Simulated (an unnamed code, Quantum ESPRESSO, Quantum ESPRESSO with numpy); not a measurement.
# BP: band edges in two programs, part 2 of 4

Wanted: the same band-edge quantities of BP from two programs at one cell.

Quantum ESPRESSO 7.5 and the unnamed code; DFT LDA, scalar-relativistic, plane waves, GBRV ultrasoft pseudopotentials (the session's first sound run).

So far. Step 2 (Ground state, Quantum ESPRESSO): At this level the gap is 1.19 eV on the k-mesh of the self-consistent run, which can miss the band edges.

**3. Bands over the whole zone, Quantum ESPRESSO**

Transport needs the bands over the whole zone. They are solved at fixed density on 22×22×22 points, with empty bands.

The input, nscf.in:

```
 &control
  verbosity = 'high'
    calculation='nscf',
    prefix='x',
    outdir='./tmp',
    pseudo_dir='./pseudo',
 /
 &system
  nbnd = 12
    ibrav=0,
    nat=2,
    ntyp=2,
    ecutwfc=40.0,
    ecutrho=240.0,
    occupations='fixed',
 /
 &electrons
  diago_full_acc = .true.
  diago_thr_init = 1.0d-9
    conv_thr=1.0d-12,
    mixing_beta=0.7,
    electron_maxstep=100,
 /
ATOMIC_SPECIES
 B      10.8100  B.upf
 P      30.9738  P.upf
CELL_PARAMETERS angstrom
     0.000000000    2.269000000    2.269000000
     2.269000000    0.000000000    2.269000000
     2.269000000    2.269000000    0.000000000
ATOMIC_POSITIONS crystal
 B      0.000000000   0.000000000   0.000000000
 P      0.250000000   0.250000000   0.250000000
K_POINTS automatic
 22 22 22 0 0 0
```

Run with:

```console
$ OMP_NUM_THREADS=1 mpirun -n 4 pw.x -nk 4 -in nscf.in > nscf.out
```

Log:

```text
[banner, memory and clock lines left out]
Program PWSCF v.7.5

     Atomic positions and unit cell read from directory:
     ./tmp/x.save/

     Message from routine setup:
     using ibrav=0 with symmetry is DISCOURAGED, use correct ibrav instead

     G-vector sticks info

     bravais-lattice index     =            0
     lattice parameter (alat)  =       6.0638  a.u.
     unit-cell volume          =     157.6631 (a.u.)^3
     number of atoms/cell      =            2
     number of atomic types    =            2
     number of electrons       =         8.00
     number of Kohn-Sham states=           12
     kinetic-energy cutoff     =      40.0000  Ry
     charge density cutoff     =     240.0000  Ry
     Exchange-correlation=  SLA  PZ   NOGX NOGC
                           (   1   1   0   0   0   0   0)

     celldm(1)=   6.063849  celldm(2)=   0.000000  celldm(3)=   0.000000
     celldm(4)=   0.000000  celldm(5)=   0.000000  celldm(6)=   0.000000

     crystal axes: (cart. coord. in units of alat)
               a(1) = (   0.000000   0.707107   0.707107 )
               a(2) = (   0.707107   0.000000   0.707107 )
               a(3) = (   0.707107   0.707107   0.000000 )

     reciprocal axes: (cart. coord. in units 2 pi/alat)
               b(1) = ( -0.707107  0.707107  0.707107 )
               b(2) = (  0.707107 -0.707107  0.707107 )
               b(3) = (  0.707107  0.707107 -0.707107 )

     PseudoPot. # 1 for B  read from file:
     ./pseudo/B.upf
     Pseudo is Ultrasoft + core correction, Zval =  3.0
     Using radial grid of  781 points,  4 beta functions with:
                l(1) =   0
                l(2) =   0
                l(3) =   1
                l(4) =   1
     Q(r) pseudized with  8 coefficients,  rinner =    1.100   1.100   1.100

     PseudoPot. # 2 for P  read from file:
     ./pseudo/P.upf
     Pseudo is Ultrasoft + core correction, Zval =  5.0
     Using radial grid of  903 points,  6 beta functions with:
                l(1) =   0
                l(2) =   0
                l(3) =   1
                l(4) =   1
                l(5) =   2
                l(6) =   2
     Q(r) pseudized with  8 coefficients,  rinner =    1.300   1.300   1.300
                                                       1.300   1.300

     atomic species   valence    mass     pseudopotential
     B                 3.00    10.81000     B ( 1.00)
     P                 5.00    30.97380     P ( 1.00)

     24 Sym. Ops. (no inversion) found

   Cartesian axes

     site n.     atom                  positions (alat units)
         1        B      tau(   1) = (   0.0000000   0.0000000   0.0000000  )
         2        P      tau(   2) = (   0.3535534   0.3535534   0.3535534  )

   Crystallographic axes

     site n.     atom                  positions (cryst. coord.)
         1        B      tau(   1) = (  0.0000000  0.0000000  0.0000000  )
         2        P      tau(   2) = (  0.2500000  0.2500000  0.2500000  )

     number of k points=   328
                       cart. coord. in units 2pi/alat
        k(    1) = (   0.0000000   0.0000000   0.0000000), wk =   0.0001878
        k(    2) = (   0.0321412   0.0321412  -0.0321412), wk =   0.0015026
        k(    3) = (   0.0642824   0.0642824  -0.0642824), wk =   0.0015026
        k(    4) = (   0.0964237   0.0964237  -0.0964237), wk =   0.0015026
        k(    5) = (   0.1285649   0.1285649  -0.1285649), wk =   0.0015026
        k(    6) = (   0.1607061   0.1607061  -0.1607061), wk =   0.0015026
        [...]

                       cryst. coord.
        k(    1) = (   0.0000000   0.0000000   0.0000000), wk =   0.0001878
        k(    2) = (   0.0000000   0.0000000   0.0454545), wk =   0.0015026
        k(    3) = (   0.0000000   0.0000000   0.0909091), wk =   0.0015026
        k(    4) = (   0.0000000   0.0000000   0.1363636), wk =   0.0015026
        k(    5) = (   0.0000000   0.0000000   0.1818182), wk =   0.0015026
        k(    6) = (  -0.0000000  -0.0000000   0.2272727), wk =   0.0015026
        [...]

     Dense  grid:     9841 G-vectors     FFT dimensions: (  30,  30,  30)

     Smooth grid:     5329 G-vectors     FFT dimensions: (  25,  25,  25)

     The potential is recalculated from file :
     ./tmp/x.save/charge-density

     Starting wfcs are    8 randomized atomic wfcs +    4 random wfcs

     Band Structure Calculation
     Davidson diagonalization with overlap

     Computing kpt #:     1  of    82 on this pool

     Computing kpt #:     2  of    82 on this pool

     Computing kpt #:     3  of    82 on this pool

     Computing kpt #:     4  of    82 on this pool

     Computing kpt #:     5  of    82 on this pool

     Computing kpt #:     6  of    82 on this pool

     Computing kpt #:     7  of    82 on this pool

     Computing kpt #:     8  of    82 on this pool

     Computing kpt #:     9  of    82 on this pool

     Computing kpt #:    10  of    82 on this pool

     Computing kpt #:    11  of    82 on this pool

     Computing kpt #:    12  of    82 on this pool

     Computing kpt #:    13  of    82 on this pool

     Computing kpt #:    14  of    82 on this pool

     Computing kpt #:    15  of    82 on this pool

     Computing kpt #:    16  of    82 on this pool

[...]
Computing kpt #:    75  of    82 on this pool

     Computing kpt #:    76  of    82 on this pool

     Computing kpt #:    77  of    82 on this pool

     Computing kpt #:    78  of    82 on this pool

     Computing kpt #:    79  of    82 on this pool

     Computing kpt #:    80  of    82 on this pool

     Computing kpt #:    81  of    82 on this pool

     Computing kpt #:    82  of    82 on this pool

     ethr =  1.00E-09,  avg # of iterations = 63.0

     End of band structure calculation

          k = 0.0000 0.0000 0.0000 (   645 PWs)   bands (ev):

    -6.3866   9.0136   9.0136   9.0136  12.3873  12.3873  12.3873  16.3714
    20.2761  21.0604  21.0604  24.5422

          k = 0.0321 0.0321-0.0321 (   658 PWs)   bands (ev):

    -6.3493   8.6930   8.9451   8.9451  12.4812  12.4812  12.5232  16.4817
    20.4004  20.8698  20.8698  24.4332

          k = 0.0643 0.0643-0.0643 (   673 PWs)   bands (ev):

    -6.2378   7.9095   8.7649   8.7649  12.7302  12.7302  12.7686  16.7988
    20.4595  20.4595  20.7482  24.1861

          k = 0.0964 0.0964-0.0964 (   667 PWs)   bands (ev):

    -6.0528   6.9101   8.5238   8.5238  12.9396  13.0603  13.0603  17.2667
    20.0589  20.0589  21.2234  23.9926

     [... levels at further points cut ...]
          k =-0.7071 0.3214-0.0000 (   684 PWs)   bands (ev):

    -1.2860   1.0615   3.3522   3.5433  14.0690  15.1425  16.6455  16.7024
    21.6524  24.9899  25.1984  29.5189

     highest occupied, lowest unoccupied level (ev):     9.0136   10.1953

     XML data file, pseudopotentials, collected wavefunctions
```

This step gave:

| Item | Value |
| --- | --- |
| gap on the band mesh | 1.182 eV |

**4. Effective masses, Quantum ESPRESSO**

Central differences along 13 directions give the curvature at each extremum. Two step lengths are used, which the caption names.

bands.in, as its differences from nscf.in of step 3:

```diff
@@ -2,3 +2,3 @@
   verbosity = 'high'
-    calculation='nscf',
+    calculation='bands',
     prefix='x',
@@ -33,3 +33,12 @@
  P      0.250000000   0.250000000   0.250000000
-K_POINTS automatic
- 22 22 22 0 0 0
+K_POINTS crystal
+ 106
+   0.000000000  0.412558496  0.412558496 1
+   0.000000000  0.427003399  0.427003399 1
+   0.014444903  0.412558496  0.427003399 1
+   0.014444903  0.427003399  0.412558496 1
+   0.010214089  0.422772585  0.432986673 1
+  -0.010214089  0.422772585  0.412558496 1
+   0.010214089  0.432986673  0.422772585 1
+  -0.010214089  0.412558496  0.422772585 1
+      [... 98 more points cut here ...]
```

Run with:

```console
$ OMP_NUM_THREADS=1 mpirun -n 4 pw.x -nk 4 -in bands.in > bands.out
```

Log:

```text
[banner, memory and clock lines left out]
Program PWSCF v.7.5

     Atomic positions and unit cell read from directory:
     ./tmp/x.save/

     Message from routine setup:
     using ibrav=0 with symmetry is DISCOURAGED, use correct ibrav instead

     G-vector sticks info

     bravais-lattice index     =            0
     lattice parameter (alat)  =       6.0638  a.u.
     unit-cell volume          =     157.6631 (a.u.)^3
     number of atoms/cell      =            2
     number of atomic types    =            2
     number of electrons       =         8.00
     number of Kohn-Sham states=           12
     kinetic-energy cutoff     =      40.0000  Ry
     charge density cutoff     =     240.0000  Ry
     Exchange-correlation=  SLA  PZ   NOGX NOGC
                           (   1   1   0   0   0   0   0)

     celldm(1)=   6.063849  celldm(2)=   0.000000  celldm(3)=   0.000000
     celldm(4)=   0.000000  celldm(5)=   0.000000  celldm(6)=   0.000000

     crystal axes: (cart. coord. in units of alat)
               a(1) = (   0.000000   0.707107   0.707107 )
               a(2) = (   0.707107   0.000000   0.707107 )
               a(3) = (   0.707107   0.707107   0.000000 )

     reciprocal axes: (cart. coord. in units 2 pi/alat)
               b(1) = ( -0.707107  0.707107  0.707107 )
               b(2) = (  0.707107 -0.707107  0.707107 )
               b(3) = (  0.707107  0.707107 -0.707107 )

     PseudoPot. # 1 for B  read from file:
     ./pseudo/B.upf
     Pseudo is Ultrasoft + core correction, Zval =  3.0
     Using radial grid of  781 points,  4 beta functions with:
                l(1) =   0
                l(2) =   0
                l(3) =   1
                l(4) =   1
     Q(r) pseudized with  8 coefficients,  rinner =    1.100   1.100   1.100

     PseudoPot. # 2 for P  read from file:
     ./pseudo/P.upf
     Pseudo is Ultrasoft + core correction, Zval =  5.0
     Using radial grid of  903 points,  6 beta functions with:
                l(1) =   0
                l(2) =   0
                l(3) =   1
                l(4) =   1
                l(5) =   2
                l(6) =   2
     Q(r) pseudized with  8 coefficients,  rinner =    1.300   1.300   1.300
                                                       1.300   1.300

     atomic species   valence    mass     pseudopotential
     B                 3.00    10.81000     B ( 1.00)
     P                 5.00    30.97380     P ( 1.00)

     24 Sym. Ops. (no inversion) found

   Cartesian axes

     site n.     atom                  positions (alat units)
         1        B      tau(   1) = (   0.0000000   0.0000000   0.0000000  )
         2        P      tau(   2) = (   0.3535534   0.3535534   0.3535534  )

   Crystallographic axes

     site n.     atom                  positions (cryst. coord.)
         1        B      tau(   1) = (  0.0000000  0.0000000  0.0000000  )
         2        P      tau(   2) = (  0.2500000  0.2500000  0.2500000  )

     number of k points=   106
                       cart. coord. in units 2pi/alat
        k(    1) = (   0.5834458  -0.0000000   0.0000000), wk =   0.0188679
        k(    2) = (   0.6038740   0.0000000  -0.0000000), wk =   0.0188679
        k(    3) = (   0.5834458   0.0204282  -0.0000000), wk =   0.0188679
        k(    4) = (   0.5834458  -0.0000000   0.0204282), wk =   0.0188679
        k(    5) = (   0.5978907   0.0144449   0.0000000), wk =   0.0188679
        k(    6) = (   0.5978907  -0.0144449   0.0000000), wk =   0.0188679
        [...]

                       cryst. coord.
        k(    1) = (   0.0000000   0.4125585   0.4125585), wk =   0.0188679
        k(    2) = (   0.0000000   0.4270034   0.4270034), wk =   0.0188679
        k(    3) = (   0.0144449   0.4125585   0.4270034), wk =   0.0188679
        k(    4) = (   0.0144449   0.4270034   0.4125585), wk =   0.0188679
        k(    5) = (   0.0102141   0.4227726   0.4329867), wk =   0.0188679
        k(    6) = (  -0.0102141   0.4227726   0.4125585), wk =   0.0188679
        [...]

     Dense  grid:     9841 G-vectors     FFT dimensions: (  30,  30,  30)

     Smooth grid:     5329 G-vectors     FFT dimensions: (  25,  25,  25)

     The potential is recalculated from file :
     ./tmp/x.save/charge-density

     Starting wfcs are    8 randomized atomic wfcs +    4 random wfcs

     Band Structure Calculation
     Davidson diagonalization with overlap

     Computing kpt #:     1  of    27 on this pool

     Computing kpt #:     2  of    27 on this pool

     Computing kpt #:     3  of    27 on this pool

     Computing kpt #:     4  of    27 on this pool

     Computing kpt #:     5  of    27 on this pool

     Computing kpt #:     6  of    27 on this pool

     Computing kpt #:     7  of    27 on this pool

     Computing kpt #:     8  of    27 on this pool

     Computing kpt #:     9  of    27 on this pool

     Computing kpt #:    10  of    27 on this pool

     Computing kpt #:    11  of    27 on this pool

     Computing kpt #:    12  of    27 on this pool

     Computing kpt #:    13  of    27 on this pool

     Computing kpt #:    14  of    27 on this pool

     Computing kpt #:    15  of    27 on this pool

     Computing kpt #:    16  of    27 on this pool

[...]
Computing kpt #:    20  of    27 on this pool

     Computing kpt #:    21  of    27 on this pool

     Computing kpt #:    22  of    27 on this pool

     Computing kpt #:    23  of    27 on this pool

     Computing kpt #:    24  of    27 on this pool

     Computing kpt #:    25  of    27 on this pool

     Computing kpt #:    26  of    27 on this pool

     Computing kpt #:    27  of    27 on this pool

     ethr =  1.00E-09,  avg # of iterations = 74.0

     End of band structure calculation

          k = 0.5834-0.0000 0.0000 (   676 PWs)   bands (ev):

    -2.5566   1.7264   5.0788   5.0788  10.1950  11.1450  20.0962  20.0962
    23.5489  24.8253  27.0190  27.6934

          k = 0.6039 0.0000-0.0000 (   676 PWs)   bands (ev):

    -2.3266   1.4352   5.0265   5.0265  10.2000  10.9979  20.3329  20.3329
    23.6804  25.0003  27.1270  27.4485

          k = 0.5834 0.0204-0.0000 (   675 PWs)   bands (ev):

    -2.5531   1.7263   5.0613   5.0691  10.2221  11.1690  20.0538  20.0958
    23.5368  24.8166  26.9234  27.7184

          k = 0.5834-0.0000 0.0204 (   675 PWs)   bands (ev):

    -2.5531   1.7263   5.0613   5.0691  10.2221  11.1690  20.0538  20.0958
    23.5368  24.8166  26.9234  27.7184

     [... levels at further points cut ...]
          k = 0.0088-0.0088-0.0088 (   645 PWs)   bands (ev):

    -6.3838   8.9877   9.0082   9.0082  12.3946  12.3946  12.3991  16.3798
    20.2857  21.0445  21.0445  24.5334

     XML data file, pseudopotentials, collected wavefunctions
```

This step gave:

```
gap                             : 1.181 eV
least direct gap at the extrema : 3.374 eV
```

Principal masses from central differences at 0.008 and 0.03 1/Å; none where several bands meet, where no mass tensor could be fitted or where the gap at the point is too small for a parabola; 0.04 and 0.08 1/Å away from Γ, extrapolated to zero step, since the plane-wave count jumps with k. Band extrema:

| band | point | k1 | k2 | k3 | valleys in the zone | degeneracy | E - E_VBM (eV) | direct gap there (eV) | m1 (m_e) | m2 (m_e) | m3 (m_e) | DOS mass of one valley (m_e) | conductivity mass (m_e) | non-parabolicity (1/eV) |
| --- | --- | --- | --- | --- | --- | --- | --- | --- | --- | --- | --- | --- | --- | --- |
| conduction | Γ-X 0.83 | 0 | 0.4126 | 0.4126 | 6 | 1 | 1.181 | 5.116 | 0.224 | 0.224 | 1.22 | 0.395 | 0.308 | - |
| valence | Γ | 0 | 0 | 0 | 1 | 3 | 0 | 3.374 | - | - | - | - | - | - |

Cartesian directions of the cell. Directional masses, by row:

| band | point | branch from the edge | offset from the edge (eV) | m along 100 (m_e) | m along 010 (m_e) | m along 001 (m_e) | m along 110 (m_e) | m along 101 (m_e) | m along 011 (m_e) | m along 111 (m_e) |
| --- | --- | --- | --- | --- | --- | --- | --- | --- | --- | --- |
| conduction | Γ-X 0.83 | 1 | 0 | 1.22 | 0.224 | 0.224 | 0.379 | 0.379 | 0.224 | 0.308 |
| valence | Γ | 1 | 0 | 0.345 | 0.345 | 0.345 | 2.52 | 2.52 | 2.52 | 0.64 |
| valence | Γ | 2 | 0 | 0.256 | 0.256 | 0.256 | 0.256 | 0.256 | 0.256 | 0.64 |
| valence | Γ | 3 | 0 | 0.256 | 0.256 | 0.256 | 0.156 | 0.156 | 0.156 | 0.132 |

The refined gap is 1.181 eV, 4 meV under the value on the ground-state mesh, which misses an extremum. The valence top is threefold here, which spin–orbit coupling would split.

**5. Transport from the interpolated bands, Quantum ESPRESSO**

Boltzmann transport with one relaxation time: doping only moves the chemical potential, and τ drops out of the Seebeck and Hall coefficients.

This step: DFT LDA, scalar-relativistic, plane waves, GBRV ultrasoft pseudopotentials (Quantum ESPRESSO with numpy post-processing).

Numbers from this step:

```yaml
hole_density_of_states_mass_at_300_k: 0.998 m_e, all valleys
electron_density_of_states_mass_at_300_k: 1.31 m_e, all valleys; rough where light
gap_used: 1.181 eV
```

Mean of the diagonal. Seebeck coefficient against n-type doping:

| n-type doping (cm^-3) | 300 K (μV/K) | 600 K (μV/K) | 900 K (μV/K) |
| --- | --- | --- | --- |
| 1.0e17 | -726 | -820 | -350 |
| 1.0e18 | -528 | -622 | -662 |
| 3.0e18 | -434 | -527 | -583 |
| 1.0e19 | -332 | -424 | -481 |
| 3.0e19 | -242 | -331 | -388 |
| 1.0e20 | -151 | -232 | -287 |
| 3.0e20 | -85.9 | -151 | -201 |
| 1.0e21 | -42.4 | -85.1 | -123 |

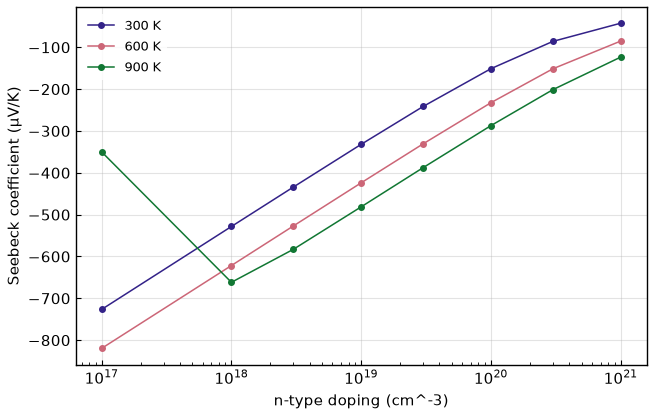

Seebeck coefficient, plotted against n-type doping.

Mean of the diagonal. Seebeck coefficient against p-type doping:

| p-type doping (cm^-3) | 300 K (μV/K) | 600 K (μV/K) | 900 K (μV/K) |
| --- | --- | --- | --- |
| 1.0e17 | 724 | 818 | 354 |
| 1.0e18 | 526 | 619 | 651 |
| 3.0e18 | 433 | 525 | 572 |
| 1.0e19 | 332 | 422 | 470 |
| 3.0e19 | 246 | 328 | 376 |
| 1.0e20 | 158 | 229 | 274 |
| 3.0e20 | 84.4 | 143 | 186 |
| 1.0e21 | 36.4 | 71.6 | 104 |

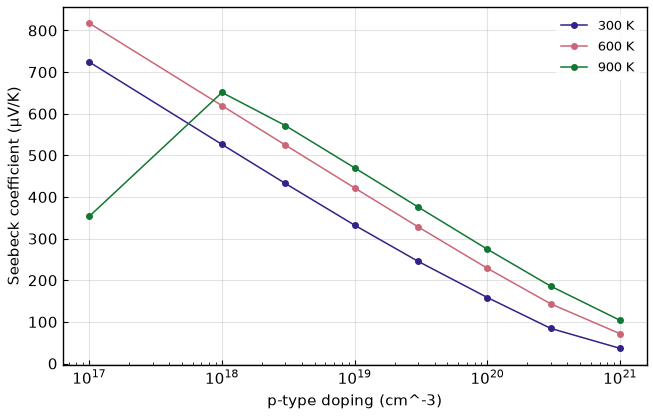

Seebeck coefficient, plotted against p-type doping.

The hot, lightly doped rows show conduction by both carriers. Its onset is set by the gap, which a semilocal level does not get right.

Settings: bands on 22×22×22 points, 2036 star functions (5 a point), sums on 120×120×120; no shift of the gap.

(Continued in part 3 of 4.)

[Launcher and loader lines and one remark on files are left out of these logs.]

[Logs are printed without paths, hosts, clocks, repeated set-up lines and the standing remarks that a program may print on its own settings, such as how far it seeks lower states.]

[Hosts, paths, dates, database ids (printed as entryN), source tags and the programs' standing remarks are cut or masked in the printed files.]
